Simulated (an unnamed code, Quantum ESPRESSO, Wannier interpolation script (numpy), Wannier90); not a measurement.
# ZrCl: intrinsic spin Hall effect, part 2 of 2

Wanted: a Wannier model of ZrCl with spin–orbit coupling and its spin Hall conductivity.

Quantum ESPRESSO and Wannier90; PBE, plane waves, spinors with spin–orbit coupling; Wannier interpolation.

So far. Step 2 (The state with spin–orbit coupling): The run, held to time reversal, converged; its Fermi energy lies at 9.72 eV on this program's zero.

### Step 7. Check of the interpolation

Level of this step: PBE plane-wave DFT on spinors with spin-orbit coupling, PseudoDojo norm-conserving fully relativistic potentials; Wannier interpolation (Wannier90).

Before any sum the model is held against the path.

w.win

```
(the same file with)
geninterp = true
```

Started as:

```console
OMP_NUM_THREADS=1 postw90.x w > geninterp.out
```

What it wrote:

```text
[excerpt: banners, tables of k-points and intermediate centres left out]
                                    SYSTEM
                                    ------
                              Lattice Vectors (Ang)
                    a_1     3.347211   0.000000   0.000000
                    a_2    -1.673606   2.898770   0.000000
                    a_3     0.000000   0.000000   9.568147
                   Unit Cell Volume:      92.83777  (Ang^3)
                        Reciprocal-Space Vectors (Ang^-1)
                    b_1     1.877140   1.083768  -0.000000
                    b_2     0.000000   2.167535   0.000000
                    b_3     0.000000  -0.000000   0.656677
 *----------------------------------------------------------------------------*
 |   Site       Fractional Coordinate          Cartesian Coordinate (Ang)     |
 +----------------------------------------------------------------------------+
 | zr   1   0.66667   0.33333   0.63113   |    1.67361   0.96626   6.03870    |
 | zr   2   0.33333   0.66667   0.36887   |   -0.00000   1.93251   3.52945    |
 | cl   1   0.66667   0.33333   0.18095   |    1.67361   0.96626   1.73134    |
 | cl   2   0.33333   0.66667   0.81905   |   -0.00000   1.93251   7.83681    |
 *----------------------------------------------------------------------------*
 *-------------------------------- POSTW90 -----------------------------------*
 |  Number of Wannier Functions               :                40             |
 |  Number of electrons per state             :                 1             |
 |  Scissor shift applied to conduction bands :             0.000             |
 |  Number of valence bands                   :       not defined             |
 |  Fermi energy (eV)                         :             0.000             |
[... cut ...]
 *----------------------------------------------------------------------------*
 *----------------------------------------------------------------------------*
 *------------------------Generic Band Interpolation--------------------------*
 |  Compute Properties at given k-points      :                 T             |
 |  Calculate band gradients                  :                 F             |
 |  Write data into a single file             :                 T             |
 *----------------------------------------------------------------------------*
 *---------------------------------- K-MESH ----------------------------------*
 +----------------------------------------------------------------------------+
 |                    Distance to Nearest-Neighbour Shells                    |
 |                    ------------------------------------                    |
 |          Shell             Distance (Ang^-1)          Multiplicity         |
 |          -----             -----------------          ------------         |
 +----------------------------------------------------------------------------+
 | The b-vectors are chosen automatically                                     |
 | The following shells are used:                       1,  3                 |
 +----------------------------------------------------------------------------+
 |                        Shell   # Nearest-Neighbours                        |
 |                        -----   --------------------                        |
 |                          1               2                                 |
 |                          2               6                                 |
 +----------------------------------------------------------------------------+
 | Completeness relation is fully satisfied [Eq. (B1), PRB 56, 12847 (1997)]  |
 +----------------------------------------------------------------------------+
 |                  b_k Vectors (Ang^-1) and Weights (Ang^2)                  |
 |                  ----------------------------------------                  |
 |            No.         b_k(x)      b_k(y)      b_k(z)        w_b           |
 |            ---        --------------------------------     --------        |
 +----------------------------------------------------------------------------+
 |                           b_k Directions (Ang^-1)                          |
 |                           -----------------------                          |
 |            No.           x           y           z                         |
 |            ---        --------------------------------                     |
 +----------------------------------------------------------------------------+
 Reading restart information from file w.chk :
 written on   at 23:01:20 ... done
 *---------------------------------------------------------------------------*
 |                      Generic Band Interpolation routines                  |
 *---------------------------------------------------------------------------*
 |                                All done.                                  |
 *---------------------------------------------------------------------------*
 *===========================================================================*
 *===========================================================================*
 All done: postw90 exiting
```

Hardware: 1 MPI rank of Arm Neoverse V1, shared host.

Wannier model against the run's bands. The electronic bands at the labelled points (eV, zero at the Fermi level; # counts the bands kept):

```tsv
point	#15	#16	#17	#18	#19	#20	#21	#22
Γ	-1.38	-1.38	0.61	0.61	0.73	0.73	0.79	0.79
M	-1.31	-1.31	-1.18	-1.18	0.73	0.73	1.57	1.57
K	-0.07	-0.07	0.08	0.08	1.45	1.45	1.97	1.98
Γ	-1.38	-1.38	0.61	0.61	0.73	0.73	0.79	0.79
A	-1.68	-1.68	0.65	0.65	0.73	0.73	0.79	0.79
L	-1.43	-1.43	-1.18	-1.18	0.72	0.72	1.60	1.60
```

The same for DFT:

```tsv
point	#15	#16	#17	#18	#19	#20	#21	#22
Γ	-1.38	-1.38	0.61	0.61	0.73	0.73	0.79	0.79
M	-1.31	-1.31	-1.18	-1.18	0.73	0.73	1.57	1.57
K	-0.73	-0.73	-0.69	-0.69	0.90	0.90	0.94	0.94
Γ	-1.38	-1.38	0.61	0.61	0.73	0.73	0.79	0.79
A	-1.68	-1.68	0.65	0.65	0.73	0.73	0.79	0.79
L	-1.43	-1.43	-1.18	-1.18	0.72	0.72	1.60	1.60
```

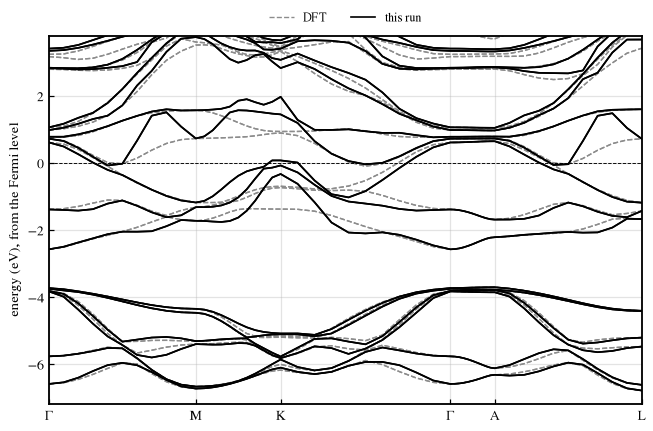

Electronic bands along the path; dashed: DFT.

This step gave:

```
miss along the path near the Fermi energy, r.m.s.  : 0.226 eV
miss along the path near the Fermi energy, largest : 1.045 eV
```

### Step 8. Berry-phase sums

The spin Berry curvature peaks sharply where spin–orbit coupling splits states near the Fermi energy, so the sum is repeated on finer meshes, and a temperature smooths the occupation step.

A script takes Wannier90's subspace and gauge as they are, with no iterations of its own, and reads the exact spin matrices. Pairs of states closer than 0.02 eV are damped in the spin and orbital sums (the key broadening serves the optics alone). Meshes are rounded to multiples of the Wannier mesh, and the results are averaged over the point group, which imposes its zeros and equalities. 

berry.in

```
seed = w
model = wannier90
reduce_mesh = true
fermi_energy = 9.71569
temperature = 300
threads = 4
electrons = 22
meshes = 20 20 15  44 44 33  64 64 48
outer_window = -7.68 21.87
frozen_window = -7.68 11.72
broadening = 0.05
```

Started as:

```console
python berry.py berry.in
```

What it wrote:

```text
Wannier interpolation of Berry-phase quantities

 bands 62, functions 40, k-points 48 (4 4 3), neighbours 8
 states in the outer window: 58 to 60; frozen: 26 to 30
 subspace: Omega_I = 49.5628 A^2 [...]; least singular value of the projections 6.72e-02; [...]; share on the trial orbitals 0.9399
 total spread 101.8662 A^2
   n      centre (A)                     spread (A^2)
   1    1.6737    0.9662    5.5262    12.5153
   2    1.6737    0.9662    5.5262    12.5153
   3    1.6736    0.9663    6.1058     1.6050
   4    1.6736    0.9663    6.1058     1.6050
   5    1.6736    0.9475    5.9976     1.6980
   6    1.6736    0.9475    5.9976     1.6980
[...]
sums are averaged over 24 operations of the point group (12 with time reversal)
 Fermi level of the model for 22 electrons at 300 K: 9.6986 eV (-17 meV from the typed one)
 model ready after 5 s

 anomalous Hall conductivity at the Fermi level (S/cm)
   mesh            T = 0: yz          zx          xy    |  T: yz          zx          xy       seconds   points summed
   20   20   15          0.0         0.0         0.0  |         0.0         0.0         0.0       5.7      6000
   44   44   33          0.0         0.0         0.0  |         0.0         0.0         0.0       6.6      7008
   64   64   48          0.0         0.0         0.0  |         0.0         0.0         0.0      18.3     20016
 mesh 20 20 15: spin Hall z:xy x:yz y:zx      36.8      13.4      14.2; orbital    1086.8     462.4    1064.9; Nernst   0.000   0.000   0.000
 mesh 44 44 33: spin Hall z:xy x:yz y:zx      17.1      12.7      12.8; orbital    1189.4     500.8    1125.6; Nernst   0.000   0.000   0.000
 mesh 64 64 48: spin Hall z:xy x:yz y:zx      18.9      12.5      13.2; orbital    1208.2     499.5    1121.4; Nernst   0.000   0.000   0.000
 largest part removed by the averaging on the shifted mesh 20 20 15 (noise of model and mesh): ahc 1, shc 32, ohc 813

 at the Fermi level, T = 300 K: states below 22.002, density of states 2.853 /eV a cell
[...]
plasma energies xx yy zz (eV):    4.011    4.011    0.164
[...]
spin Hall conductivity ((hbar/e) S/cm); rows current, columns field
   x         1.0        0.0        0.0
             0.0       -1.0       12.5
             0.0      -13.2        0.0
   y         0.0       -1.0      -12.5
            -1.0        0.0        0.0
            13.2        0.0        0.0
   z         0.0       18.9        0.0
           -18.9        0.0        0.0
             0.0        0.0        0.0
 orbital (atom-centred) Hall conductivity ((hbar/e) S/cm); rows current, columns field
   x       400.9        0.0        0.0
             0.0     -400.9      499.5
             0.0    -1121.4        0.0
   y         0.0     -400.9     -499.5
          -400.9        0.0        0.0
          1121.4        0.0        0.0
   z         0.0     1208.2        0.0
         -1208.2        0.0        0.0
             0.0        0.0        0.0
[...]
done after 35 s
```

The job ended after 36 s (4 threads; peak memory 0.38 GiB).

The model misses the run's bands near the Fermi energy by more than 50 meV r.m.s. or 400 meV, so its sums are not taken as properties.

This step gave:

```yaml
least_singular_value_of_the_projections: 0.06724
miss_along_the_path_near_the_fermi_energy_r_m_s: 0.226 eV
miss_along_the_path_near_the_fermi_energy_largest: 1.045 eV
```

### Step 9. Spin Hall conductivity by postw90

postw90 gives one component by its own formula, as a check of size and sign.

w.win

```
(the same file with)
berry = true
berry_task = shc
shc_method = qiao
berry_kmesh = 20 20 15
shc_alpha = 2
shc_beta = 3
shc_gamma = 1
kubo_adpt_smr = false
kubo_smr_fixed_en_width = 0.1
fermi_energy_min = 8.7157
fermi_energy_max = 10.7157
fermi_energy_step = 0.1
```

Started as:

```console
OMP_NUM_THREADS=1 mpirun -n 4 postw90.x w > shc.out
```

What it wrote:

```text
[excerpt: banners, tables of k-points and intermediate centres left out]
                                    SYSTEM
                                    ------
                              Lattice Vectors (Ang)
                    a_1     3.347211   0.000000   0.000000
                    a_2    -1.673606   2.898770   0.000000
                    a_3     0.000000   0.000000   9.568147
                   Unit Cell Volume:      92.83777  (Ang^3)
                        Reciprocal-Space Vectors (Ang^-1)
                    b_1     1.877140   1.083768  -0.000000
                    b_2     0.000000   2.167535   0.000000
                    b_3     0.000000  -0.000000   0.656677
 *----------------------------------------------------------------------------*
 |   Site       Fractional Coordinate          Cartesian Coordinate (Ang)     |
 +----------------------------------------------------------------------------+
 | zr   1   0.66667   0.33333   0.63113   |    1.67361   0.96626   6.03870    |
 | zr   2   0.33333   0.66667   0.36887   |   -0.00000   1.93251   3.52945    |
 | cl   1   0.66667   0.33333   0.18095   |    1.67361   0.96626   1.73134    |
 | cl   2   0.33333   0.66667   0.81905   |   -0.00000   1.93251   7.83681    |
 *----------------------------------------------------------------------------*
 *-------------------------------- POSTW90 -----------------------------------*
 |  Number of Wannier Functions               :                40             |
 |  Number of electrons per state             :                 1             |
 |  Scissor shift applied to conduction bands :             0.000             |
 |  Number of valence bands                   :       not defined             |
 |  Fermi energy     :      21 steps from    8.716 to   10.716 eV             |
[... cut ...]
 | Completeness relation is fully satisfied [Eq. (B1), PRB 56, 12847 (1997)]  |
 +----------------------------------------------------------------------------+
 |                  b_k Vectors (Ang^-1) and Weights (Ang^2)                  |
 |                  ----------------------------------------                  |
 |            No.         b_k(x)      b_k(y)      b_k(z)        w_b           |
 |            ---        --------------------------------     --------        |
 +----------------------------------------------------------------------------+
 |                           b_k Directions (Ang^-1)                          |
 |                           -----------------------                          |
 |            No.           x           y           z                         |
 |            ---        --------------------------------                     |
 +----------------------------------------------------------------------------+
 Reading restart information from file w.chk :
 written on   at 23:01:20 ... done
 Reading overlaps from w.mmn in get_AA_R
 Computed and read Wannier centres different. This can happen for guiding_centres=T
 Reading spin matrices from w.spn in get_SS_R : Created
 Reading spin matrices from w.spn in get_SHC_R : Created
 Reading overlaps from w.mmn in get_SHC_R
 Properties calculated in module  b e r r y
   * Spin Hall Conductivity
     Qiao's SHC (Phys.Rev.B 98.214402)
     Fermi energy scan
 Calculation started
   k-points       wall      diff
 Interpolation grid: 20 20 15
 Using fixed smearing
       fixed smearing width    0.100 eV
 Output data files related to Spin Hall conductivity:
   * w-shc-fermiscan.dat
 All done: postw90 exiting
```

T = 0 K, mesh [20, 20, 15]. Spin Hall conductivity, x:yz against shift of the Fermi energy, zero at the Fermi energy typed for the model:

```tsv
shift of the Fermi energy (eV)	spin Hall conductivity, x:yz ((hbar/e) S/cm)
-1.000	2.1
-0.900	3
-0.800	2.2
-0.700	-0.2
-0.600	-1.3
-0.500	-1.4
-0.400	-0.2
-0.300	3.8
-0.200	3.1
-0.100	3.1
0.000	4
0.100	5.2
0.200	6.2
0.300	6.4
0.400	6.9
0.500	6.9
0.600	7.3
0.700	8.1
0.800	8.7
0.900	8.9
1.000	6.6
```

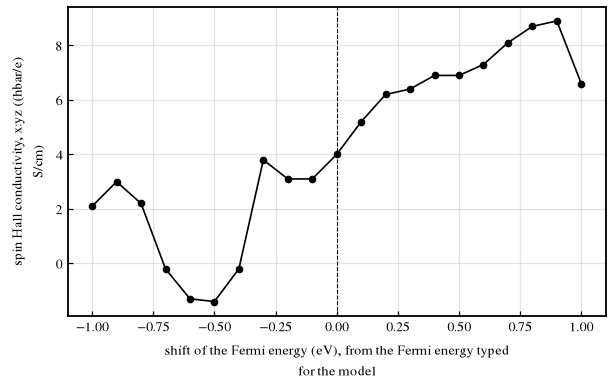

Spin Hall conductivity, x:yz, plotted against shift of the Fermi energy.

The scan is centred on the Fermi energy typed for the model. At zero temperature and on this coarse mesh it is a rough check.

### Step 10. Results

| Quantity | Value |
| --- | --- |
| Hall conductivities | none obtained |

What this shows: No Hall value is taken from this chain: the model missed its limits, as told above.

[Logs and program files are shortened in this print: banners, set-up blocks, solver, clock and traceback lines can be left out without a mark of their own.]

[Logs are printed without paths, hosts, clocks, repeated set-up lines and the standing remarks that a program may print on its own settings, such as how far it seeks lower states.]

[Hosts, paths, dates, database ids (printed as entryN), source tags and the programs' standing remarks are cut or masked in the printed files.]

[Where a cell is said to come from a database of computed structures, the database is the Materials Project.]

[Lattice constants of own cells that a recipe calls measured were typed without a cited source.]

[This study's Quantum ESPRESSO runs used version 7.5.]
